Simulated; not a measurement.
# Geometry relaxation, with input and output: Cu4CO5 (part 1 of 2)

System: Cu4CO5 (slab, 10 atoms in the cell).
Method: DFT PBE, scalar-relativistic, plane waves, PAW, no spin polarisation.

The structure derives from a Materials Project entry. The input holds or restrains some coordinates. Forces given for the steps count only the free coordinates. It belongs to a series of runs on one base structure; here: CO put at a top Cu site.

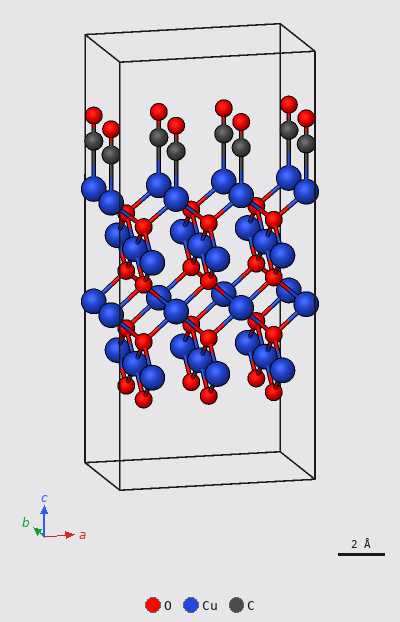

**Figure 1.** The starting structure (ball-and-stick view of the 3 × 2 repeat of the cell, with the vacuum cut short, seen slightly off an axis). An atom can appear more than once, as a periodic image.

Input
```yaml
crystal:
  lattice:
    - [2.948703264, 0.0, 0.0]
    - [-0.0081921837, 2.9486918841, 0.0]
    - [0.0, 0.0, 29.1647087045]
  atoms:
    - { symbol: O, position: [0.5, 0.5, 0.2914481364] }
    - { symbol: Cu, position: [0.5, 0.0, 0.3356047759] }
    - { symbol: O, position: [0.5, 0.5, 0.3797614155] }
    - { symbol: Cu, position: [0.0, 0.5, 0.423918055] }
    - { symbol: O, position: [0.5, 0.5, 0.467979664] }
    - { symbol: Cu, position: [0.5, 0.0, 0.5121631937] }
    - { symbol: O, position: [0.5, 0.5, 0.5565771748] }
    - { symbol: Cu, position: [0.0, 0.5, 0.5968828228] }
    - { symbol: C, position: [0.0, 0.5, 0.6702591772] }
    - { symbol: O, position: [0.0, 0.5, 0.7096903956] }
basis:
  ecutwfc: 420
kpoints:
  mp_grid: { grid: [10, 10, 1] }
hamiltonian:
  xc: pbe
scf:
  occupations: { method: gaussian, width: 0.1 }
output:
  forces: true
  eigenvalues: true
  write_density: true
  write_potential: true
  elf: true
  volumetric_format: npy
relax:
  adjacent_minimum: "off"
  f_tol: 0.03
  max_steps: 70
  constraints: [{ sites: [0, 1, 2, 3] }]
efield:
  axis: 3
  dipole_correction: true
  ramp_width: 0.04
```

Hardware: 2 threads of Arm Neoverse V1, 24 GiB of memory available, shared host.

Launch command:
```bash
dft run input.yaml --threads 2 --pin off --max-ram 5120MiB --backend cpu --events-out ev --progress --plain --runs-dir out
```

The program's output
```
Engine: dft, aarch64-unknown-linux-gnu
Pseudopotentials: kind: paw
Pseudopotential: O, paw, valence charge 6, recommended cutoff 420 eV (normal), O.paw
Pseudopotential: Cu, paw, valence charge 19, recommended cutoff 420 eV (normal), Cu.paw
Pseudopotential: C, paw, valence charge 4, recommended cutoff 420 eV (normal), C.paw
Functional definition: PBE
  parameter kappa = 0.804
  parameter beta = 0.06672455060314922
  exchange = pbe_x(kappa = kappa, mu = beta*pi^2/3)
  correlation = pbe_c(beta = beta)
Crystal: 10 atoms, lattice volume = 253.582 Å³
Basis set: ecut = 420 eV, 4837 PW (Γ), exchange–correlation on 40×40×400 points (8 copies of the dense FFT grid, shifted against one another)
Bands: 66, of which v1, the nominal top of the filled ones, is band 55 counted from 1 (54 counted from 0)
Symmetry: 2 space group operations
Space group: P2 (ITA 3), of the structure as read, at distance tolerance 6.3e-5 Å
k-points: 52 of 100
Non-local potential: O, projectors of the file, l = 0: 2, l = 1: 2, l = 2: 1
Non-local potential: Cu, projectors of the file, l = 0: 3, l = 1: 2, l = 2: 3, l = 3: 1
Non-local potential: C, projectors of the file, l = 0: 2, l = 1: 2, l = 2: 1
PAW form: soft (Blöchl's): semilocal exchange-correlation on the pseudo side does not see the compensation charge
PAW one-centre angular grid: O, 110 points (default); XC on 64 Gauss nodes
PAW one-centre angular grid: Cu, 590 points (default); XC on 64 Gauss nodes
PAW one-centre angular grid: C, 110 points (default); XC on 64 Gauss nodes
Initial density: superposition of atomic densities (neutral atoms: chi_scale 0, normalization atom), corrected by the library's trained network
Initial wavefunctions: pseudopotential atomic-orbital guess
Functional: x = pbe(κ = 0.804, μ = 0.2195149727645171), c = pbe(β = 0.06672455060314922)
SCF iter   1: F=—  HF=-29579.875624 eV  |F-HF|=—  |Δ(HF+E_count)|=         —  Δρ=2.84e-2  dr2=1.88e1  ethr=1.77e-3  p=0.124 e·Å  D=8.82e-2 V/Å  ΔV_dip=-2.57 eV  dr2_dipole=9.14e0  V_vac-E_F(+/−)=5.77/8.34 eV  ⟨swp⟩=7.1  Hψ=13958  notcnv=0  defer=63
efield: sawtooth ramp at fractional position 0.9806 (placed from the atoms, in the widest stretch of the axis that holds none; the zero of the levels goes with the place), width 0.0400; the density the first Hamiltonian is built on has a dipole p = 0.124 e·Å; the dipole correction subtracts the counter field D = 8.82e-2 V/Å, which shifts the + side's vacuum level by -2.57 eV against the − side's; the planar-averaged density in the ramp window peaks in size at 6.2e-6 e/Å³
preconditioner: auto → LDOS  [metal: Δε(μ)=0.010 eV  Ē_g=9.954 eV  σ=0.100 eV  W_gap=0.06  n_scr=58 (ndim 8)  ℏωp=20.6 eV  f_vac=0.527  D(μ)=6.76/eV (n_scr^D=40)  β→1.0]
SCF iter   2: F=—  HF=-29579.974060 eV  |F-HF|=—  |Δ(HF+E_count)|=   9.84e-2  Δρ=2.93e-2  dr2=1.96e1  ethr=1.77e-3  p=0.259 e·Å  D=1.85e-1 V/Å  ΔV_dip=-5.40 eV  dr2_dipole=1.06e1  V_vac-E_F(+/−)=3.17/8.57 eV  ⟨swp⟩=2.8  Hψ=4514  notcnv=0  defer=159
SCF iter   3: F=—  HF=-29579.710109 eV  |F-HF|=—  |Δ(HF+E_count)|=   2.64e-1  Δρ=1.57e-2  dr2=2.52e0  ethr=1.77e-3  p=0.225 e·Å  D=1.61e-1 V/Å  ΔV_dip=-4.69 eV  dr2_dipole=9.76e-1  V_vac-E_F(+/−)=3.81/8.50 eV  ⟨swp⟩=2.0  Hψ=4205  notcnv=0  defer=135
SCF iter   4: F=—  HF=-29579.685087 eV  |F-HF|=—  |Δ(HF+E_count)|=   2.50e-2  Δρ=7.83e-3  dr2=1.62e0  ethr=1.77e-3  p=0.218 e·Å  D=1.56e-1 V/Å  ΔV_dip=-4.54 eV  dr2_dipole=9.40e-1  V_vac-E_F(+/−)=3.98/8.53 eV  ⟨swp⟩=2.0  Hψ=4116  notcnv=0  defer=129
SCF iter   5: F=—  HF=-29579.670000 eV  |F-HF|=—  |Δ(HF+E_count)|=   1.51e-2  Δρ=3.67e-3  dr2=2.05e-1  ethr=1.48e-3  p=0.204 e·Å  D=1.45e-1 V/Å  ΔV_dip=-4.24 eV  dr2_dipole=9.37e-2  V_vac-E_F(+/−)=4.27/8.50 eV  ⟨swp⟩=1.8  Hψ=3457  notcnv=0  defer=132
SCF iter   6: F=—  HF=-29579.667298 eV  |F-HF|=—  |Δ(HF+E_count)|=   2.70e-3  Δρ=2.03e-3  dr2=9.00e-2  ethr=1.87e-4  p=0.198 e·Å  D=1.41e-1 V/Å  ΔV_dip=-4.13 eV  dr2_dipole=4.88e-2  V_vac-E_F(+/−)=4.38/8.50 eV  ⟨swp⟩=1.5  Hψ=3783  notcnv=0  defer=115
SCF iter   7: F=—  HF=-29579.665090 eV  |F-HF|=—  |Δ(HF+E_count)|=   2.21e-3  Δρ=5.75e-4  dr2=8.07e-3  ethr=8.18e-5  p=0.191 e·Å  D=1.36e-1 V/Å  ΔV_dip=-3.98 eV  dr2_dipole=4.98e-3  V_vac-E_F(+/−)=4.52/8.50 eV  ⟨swp⟩=1.5  Hψ=3393  notcnv=0  defer=117
SCF iter   8: F=—  HF=-29579.664558 eV  |F-HF|=—  |Δ(HF+E_count)|=   5.31e-4  Δρ=1.94e-4  dr2=5.69e-4  ethr=7.33e-6  p=0.190 e·Å  D=1.35e-1 V/Å  ΔV_dip=-3.95 eV  dr2_dipole=2.86e-4  V_vac-E_F(+/−)=4.55/8.50 eV  ⟨swp⟩=1.4  Hψ=3585  notcnv=0  defer=118
SCF iter   9: F=—  HF=-29579.664575 eV  |F-HF|=—  |Δ(HF+E_count)|=   1.67e-5  Δρ=1.04e-4  dr2=2.09e-5  ethr=2.05e-8  p=0.189 e·Å  D=1.35e-1 V/Å  ΔV_dip=-3.94 eV  dr2_dipole=1.66e-9  V_vac-E_F(+/−)=4.55/8.49 eV  ⟨swp⟩=21.1  Hψ=36309  notcnv=0
SCF iter  10: F=—  HF=-29579.664576 eV  |F-HF|=—  |Δ(HF+E_count)|=   1.00e-6  Δρ=4.57e-5  dr2=2.26e-5  ethr=1.90e-8  p=0.189 e·Å  D=1.35e-1 V/Å  ΔV_dip=-3.94 eV  dr2_dipole=9.35e-6  V_vac-E_F(+/−)=4.55/8.49 eV  ⟨swp⟩=14.3  Hψ=33258  notcnv=0
SCF iter  11: F=-29579.664576 eV  HF=-29579.664578 eV  |F-HF|=2.03e-6  |Δ(HF+E_count)|=   1.40e-6  Δρ=1.49e-5  dr2=1.91e-6  ethr=1.90e-8  p=0.189 e·Å  D=1.35e-1 V/Å  ΔV_dip=-3.94 eV  dr2_dipole=7.72e-7  V_vac-E_F(+/−)=4.55/8.49 eV  ⟨swp⟩=13.9  Hψ=28100  notcnv=0
SCF 1 converged in 11 iterations: F = -29579.664576 eV  dr2 = 1.91e-6
  greatest PAW one-centre occupation: 1.000 electrons in one spin orbital (limit 2), on the Cu atom at site 7 (counted from 0), in its partial waves of l = 0
relax step   1: F+E_penalty+E_count = -29579.66457560 eV  Δ(F+E_penalty+E_count) = +0.000e0 eV  max|allowed force component| = 2.548e0 eV/Å  Δτ_max = 0.0000 Å  (11 SCF iters, dr2 threshold 2.25e-5 eV, accepted)
Initial density: handed on by an earlier stage of this run
Initial wavefunctions: those handed on with the density
iter 1 solved again at ethr=2.17e-4 eV; its pass at ethr=3.10e-3 eV (dr2=2.39e-1 eV) is discarded
SCF iter   1: F=—  HF=-29579.997041 eV  |F-HF|=—  |Δ(HF+E_count)|=         —  Δρ=1.55e-2  dr2=2.51e-1  ethr=2.17e-4  p=0.189 e·Å  D=1.35e-1 V/Å  ΔV_dip=-3.94 eV  dr2_dipole=2.20e-2  V_vac-E_F(+/−)=4.56/8.50 eV  ⟨swp⟩=1.8  Hψ=12281  notcnv=0  defer=117
efield: sawtooth ramp at fractional position 0.9806 (handed on by an earlier solve), width 0.0400; the density the first Hamiltonian is built on has a dipole p = 0.189 e·Å; the dipole correction subtracts the counter field D = 1.35e-1 V/Å, which shifts the + side's vacuum level by -3.94 eV against the − side's; the planar-averaged density in the ramp window peaks in size at 1.6e-6 e/Å³
preconditioner: auto → LDOS  [metal: Δε(μ)=0.003 eV  Ē_g=9.811 eV  σ=0.100 eV  W_gap=0.02  n_scr=58 (ndim 8)  ℏωp=20.6 eV  f_vac=0.532  D(μ)=7.17/eV (n_scr^D=48)  β→1.0]
SCF iter   2: F=—  HF=-29579.991406 eV  |F-HF|=—  |Δ(HF+E_count)|=   5.63e-3  Δρ=7.60e-3  dr2=1.80e-1  ethr=2.17e-4  p=0.184 e·Å  D=1.32e-1 V/Å  ΔV_dip=-3.84 eV  dr2_dipole=2.51e-2  V_vac-E_F(+/−)=4.65/8.49 eV  ⟨swp⟩=2.0  Hψ=6235  notcnv=0  defer=117
SCF iter   3: F=—  HF=-29579.974016 eV  |F-HF|=—  |Δ(HF+E_count)|=   1.74e-2  Δρ=5.82e-3  dr2=1.01e-1  ethr=1.64e-4  p=0.184 e·Å  D=1.31e-1 V/Å  ΔV_dip=-3.83 eV  dr2_dipole=1.86e-2  V_vac-E_F(+/−)=4.65/8.48 eV  ⟨swp⟩=2.0  Hψ=6700  notcnv=0  defer=125
SCF iter   4: F=—  HF=-29579.967227 eV  |F-HF|=—  |Δ(HF+E_count)|=   6.79e-3  Δρ=1.64e-3  dr2=1.54e-2  ethr=9.18e-5  p=0.184 e·Å  D=1.31e-1 V/Å  ΔV_dip=-3.82 eV  dr2_dipole=5.88e-3  V_vac-E_F(+/−)=4.66/8.49 eV  ⟨swp⟩=2.0  Hψ=4388  notcnv=0  defer=125
SCF iter   5: F=—  HF=-29579.966651 eV  |F-HF|=—  |Δ(HF+E_count)|=   5.75e-4  Δρ=1.34e-3  dr2=5.65e-3  ethr=1.40e-5  p=0.184 e·Å  D=1.31e-1 V/Å  ΔV_dip=-3.83 eV  dr2_dipole=6.74e-4  V_vac-E_F(+/−)=4.66/8.49 eV  ⟨swp⟩=1.4  Hψ=3341  notcnv=0  defer=125
SCF iter   6: F=—  HF=-29579.966273 eV  |F-HF|=—  |Δ(HF+E_count)|=   3.79e-4  Δρ=3.22e-4  dr2=2.66e-4  ethr=5.13e-6  p=0.184 e·Å  D=1.31e-1 V/Å  ΔV_dip=-3.83 eV  dr2_dipole=2.33e-5  V_vac-E_F(+/−)=4.67/8.49 eV  ⟨swp⟩=2.0  Hψ=4276  notcnv=0  defer=125
SCF iter   7: F=—  HF=-29579.966300 eV  |F-HF|=—  |Δ(HF+E_count)|=   2.71e-5  Δρ=1.93e-4  dr2=8.93e-5  ethr=9.09e-8  p=0.184 e·Å  D=1.31e-1 V/Å  ΔV_dip=-3.83 eV  dr2_dipole=6.53e-6  V_vac-E_F(+/−)=4.67/8.49 eV  ⟨swp⟩=20.5  Hψ=35550  notcnv=0
SCF iter   8: F=-29579.966288 eV  HF=-29579.966295 eV  |F-HF|=7.16e-6  |Δ(HF+E_count)|=   4.69e-6  Δρ=4.85e-5  dr2=1.08e-5  ethr=8.12e-8  p=0.184 e·Å  D=1.31e-1 V/Å  ΔV_dip=-3.83 eV  dr2_dipole=3.66e-6  V_vac-E_F(+/−)=4.67/8.49 eV  ⟨swp⟩=15.1  Hψ=34160  notcnv=0
SCF 2 converged in 8 iterations: F = -29579.966288 eV  dr2 = 1.08e-5
[... from here on the iterations of each SCF are left out, up to the last one ...]
relax step   2: F+E_penalty+E_count = -29579.96628775 eV  Δ(F+E_penalty+E_count) = -3.017e-1 eV  max|allowed force component| = 2.437e0 eV/Å  Δτ_max = 0.1325 Å  (8 SCF iters, dr2 threshold 1.00e-4 eV, accepted)
efield: sawtooth ramp at fractional position 0.9806 (handed on by an earlier solve), width 0.0400; the density the first Hamiltonian is built on has a dipole p = 0.184 e·Å; the dipole correction subtracts the counter field D = 1.31e-1 V/Å, which shifts the + side's vacuum level by -3.83 eV against the − side's; the planar-averaged density in the ramp window peaks in size at 7.0e-6 e/Å³
preconditioner: auto → LDOS  [metal: Δε(μ)=0.000 eV  Ē_g=9.946 eV  σ=0.100 eV  W_gap=0.00  n_scr=58 (ndim 8)  ℏωp=20.6 eV  f_vac=0.537  D(μ)=6.88/eV (n_scr^D=40)  β→1.0]
SCF 3 converged in 9 iterations: F = -29579.871857 eV  dr2 = 6.93e-5
  Residual-converged pass: ⟨swp⟩=1.1  Hψ=3644  notcnv=0  max |occ|·‖R‖ = 7.0e-9 eV (tolerance 1.0e-8 eV)  dr2=6.93e-5  dr2_onsite=4.21e-6  max |Δocc| = 4.1e-11
relax step   3: F+E_penalty+E_count = -29579.87185708 eV  Δ(F+E_penalty+E_count) = +9.443e-2 eV  max|allowed force component| = 5.654e0 eV/Å  Δτ_max = 0.1947 Å  (9 SCF iters, dr2 threshold 1.00e-4 eV, rejected (line search))
efield: sawtooth ramp at fractional position 0.9806 (handed on by an earlier solve), width 0.0400; the density the first Hamiltonian is built on has a dipole p = 0.145 e·Å; the dipole correction subtracts the counter field D = 1.03e-1 V/Å, which shifts the + side's vacuum level by -3.01 eV against the − side's; the planar-averaged density in the ramp window peaks in size at 6.5e-6 e/Å³
preconditioner: auto → LDOS  [metal: Δε(μ)=0.012 eV  Ē_g=10.136 eV  σ=0.100 eV  W_gap=0.07  n_scr=58 (ndim 8)  ℏωp=20.6 eV  f_vac=0.535  D(μ)=6.67/eV (n_scr^D=40)  β→1.0]
SCF 4 converged in 15 iterations: F = -29580.218400 eV  dr2 = 4.29e-9
relax step   4: F+E_penalty+E_count = -29580.21840033 eV  Δ(F+E_penalty+E_count) = -2.521e-1 eV  max|allowed force component| = 4.601e-1 eV/Å  Δτ_max = 0.0930 Å  (15 SCF iters, accepted)
efield: sawtooth ramp at fractional position 0.9806 (handed on by an earlier solve), width 0.0400; the density the first Hamiltonian is built on has a dipole p = 0.170 e·Å; the dipole correction subtracts the counter field D = 1.21e-1 V/Å, which shifts the + side's vacuum level by -3.53 eV against the − side's; the planar-averaged density in the ramp window peaks in size at 7.5e-6 e/Å³
preconditioner: auto → LDOS  [metal: Δε(μ)=0.008 eV  Ē_g=10.020 eV  σ=0.100 eV  W_gap=0.05  n_scr=58 (ndim 8)  ℏωp=20.6 eV  f_vac=0.536  D(μ)=6.84/eV (n_scr^D=40)  β→1.0]
SCF 5 converged in 7 iterations: F = -29580.223432 eV  dr2 = 5.69e-6
relax step   5: F+E_penalty+E_count = -29580.22343155 eV  Δ(F+E_penalty+E_count) = -5.031e-3 eV  max|allowed force component| = 1.908e-1 eV/Å  Δτ_max = 0.0401 Å  (7 SCF iters, dr2 threshold 1.32e-5 eV, accepted)
efield: sawtooth ramp at fractional position 0.9806 (handed on by an earlier solve), width 0.0400; the density the first Hamiltonian is built on has a dipole p = 0.167 e·Å; the dipole correction subtracts the counter field D = 1.19e-1 V/Å, which shifts the + side's vacuum level by -3.47 eV against the − side's; the planar-averaged density in the ramp window peaks in size at 7.6e-6 e/Å³
preconditioner: auto → LDOS  [metal: Δε(μ)=0.005 eV  Ē_g=10.020 eV  σ=0.100 eV  W_gap=0.03  n_scr=58 (ndim 8)  ℏωp=20.6 eV  f_vac=0.535  D(μ)=6.87/eV (n_scr^D=40)  β→1.0]
SCF 6 converged in 9 iterations: F = -29580.224562 eV  dr2 = 6.95e-9
relax step   6: F+E_penalty+E_count = -29580.22456209 eV  Δ(F+E_penalty+E_count) = -1.131e-3 eV  max|allowed force component| = 6.575e-3 eV/Å  Δτ_max = 0.0117 Å  (9 SCF iters, dr2 threshold 2.27e-6 eV, accepted)
iter 1 solved again at ethr=1.90e-10 eV; its pass at ethr=3.10e-3 eV (dr2=2.09e-7 eV) is discarded
SCF iter   1: F=—  HF=-29580.224957 eV  |F-HF|=—  |Δ(HF+E_count)|=         —  Δρ=5.99e-6  dr2=2.02e-7  ethr=1.90e-10  p=0.168 e·Å  D=1.20e-1 V/Å  ΔV_dip=-3.49 eV  dr2_dipole=5.56e-8  V_vac-E_F(+/−)=5.00/8.49 eV  ⟨swp⟩=2.0  Hψ=9336  notcnv=0
efield: sawtooth ramp at fractional position 0.9806 (handed on by an earlier solve), width 0.0400; the density the first Hamiltonian is built on has a dipole p = 0.168 e·Å; the dipole correction subtracts the counter field D = 1.20e-1 V/Å, which shifts the + side's vacuum level by -3.49 eV against the − side's; the planar-averaged density in the ramp window peaks in size at 7.4e-6 e/Å³
preconditioner: auto → LDOS  [metal: Δε(μ)=0.005 eV  Ē_g=10.017 eV  σ=0.100 eV  W_gap=0.03  n_scr=58 (ndim 8)  ℏωp=20.6 eV  f_vac=0.536  D(μ)=6.86/eV (n_scr^D=40)  β→1.0]
SCF iter   2: F=—  HF=-29580.224562 eV  |F-HF|=—  |Δ(HF+E_count)|=   3.95e-4  Δρ=5.24e-6  dr2=6.29e-8  ethr=9.09e-11  p=0.168 e·Å  D=1.20e-1 V/Å  ΔV_dip=-3.49 eV  dr2_dipole=1.44e-8  V_vac-E_F(+/−)=5.00/8.49 eV  ⟨swp⟩=9.7  Hψ=27666  notcnv=0
SCF iter   3: F=-29580.224562 eV  HF=-29580.224562 eV  |F-HF|=8.98e-9  |Δ(HF+E_count)|=   1.00e-7  Δρ=2.31e-6  dr2=2.20e-8  ethr=5.72e-11  p=0.168 e·Å  D=1.20e-1 V/Å  ΔV_dip=-3.49 eV  dr2_dipole=5.32e-9  V_vac-E_F(+/−)=5.00/8.49 eV  ⟨swp⟩=9.3  Hψ=23269  notcnv=0
SCF 7 converged in 3 iterations: F = -29580.224562 eV  dr2 = 2.20e-8
relax step   7: F+E_penalty+E_count = -29580.22456207 eV  Δ(F+E_penalty+E_count) = +1.869e-8 eV  max|allowed force component| = 6.562e-3 eV/Å  Δτ_max = 0.0000 Å  (3 SCF iters, accepted)
```

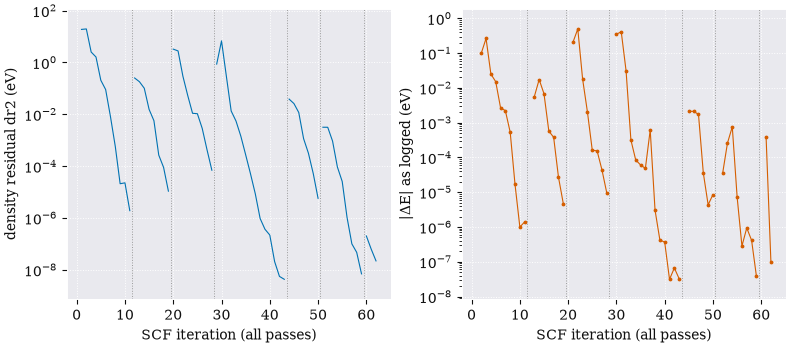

**Figure 2.** Convergence of the self-consistent field: density residual dr2 and size of the energy change against the SCF iteration. The dotted lines part the SCF passes of the relaxation: geometry steps, rejected trials and re-solves on a re-selected basis. The 7 passes take 3 to 15 iterations each, 62 in all.

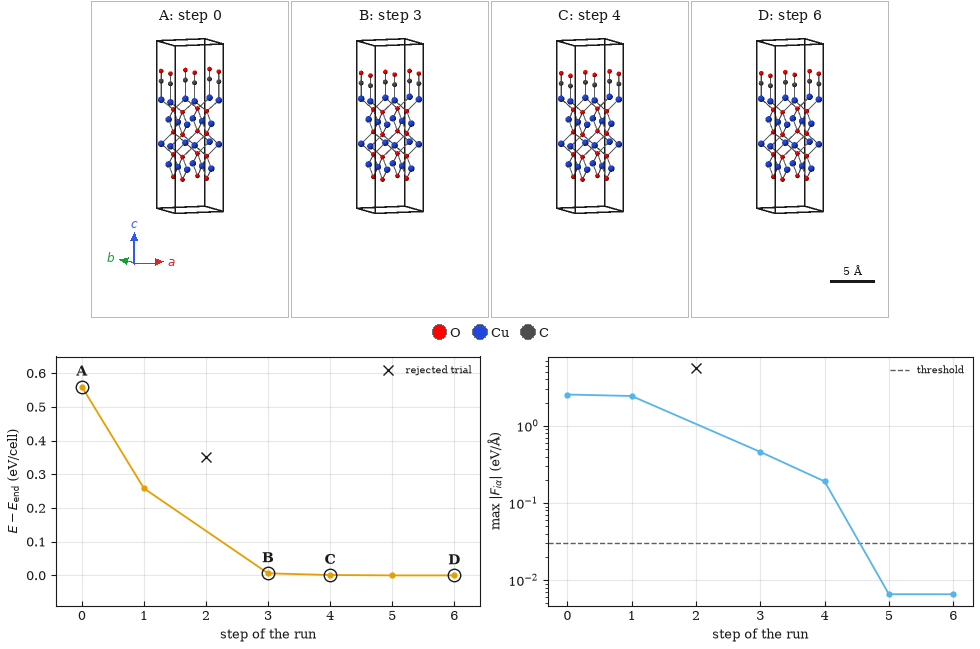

**Figure 3.** Frames of the restrained relaxation (ball-and-stick view of the 2 × 2 repeat of the cell, with the vacuum cut short, seen slightly off an axis) above the curves, on which the letters mark them (the first geometry is step 0 here and step 1 in the log).

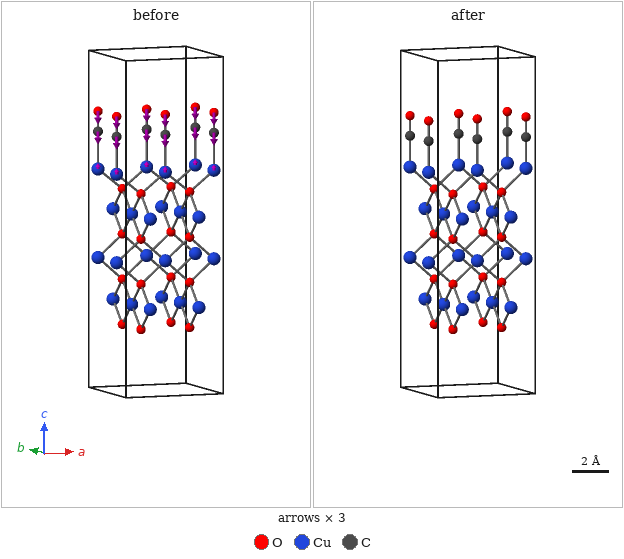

**Figure 4.** Before (left) and after (right) the restrained relaxation, at one scale (ball-and-stick view of the 2 × 2 repeat of the cell, with the vacuum cut short, seen slightly off an axis). The pink arrows give the displacements, magnified 3 times. The largest moves, 0.25 Å, are those of C9 and O10. By element the largest moves are O 0.25 Å, C 0.25 Å, Cu 0.11 Å. The lattice vectors keep their values. Among the contacts that change: Cu8–C9 2.140 → 1.782 Å, O7–Cu8 1.886 → 1.971 Å, Cu6–O7 1.963 → 1.945 Å. Among the angles that change: O7–Cu8–O7 102.9° → 96.9°, Cu8–O7–Cu8 102.9° → 96.9°, O7–Cu8–C9 128.6° → 131.6°. Over 6 geometry steps the energy falls by 0.560 eV per cell of the calculation. The largest force component goes from 2.5 to 0.0066 eV/Å. The line search rejected the trial step at point 2 (counted from 0) and went back. (Atoms are counted from 1 in the order of the input.)

Cost: the PBE relaxation behind this (10 atoms in its input) took 9.1 min (wall time) on 2 threads of Arm Neoverse V1. The machine was shared, and the program was a development build.
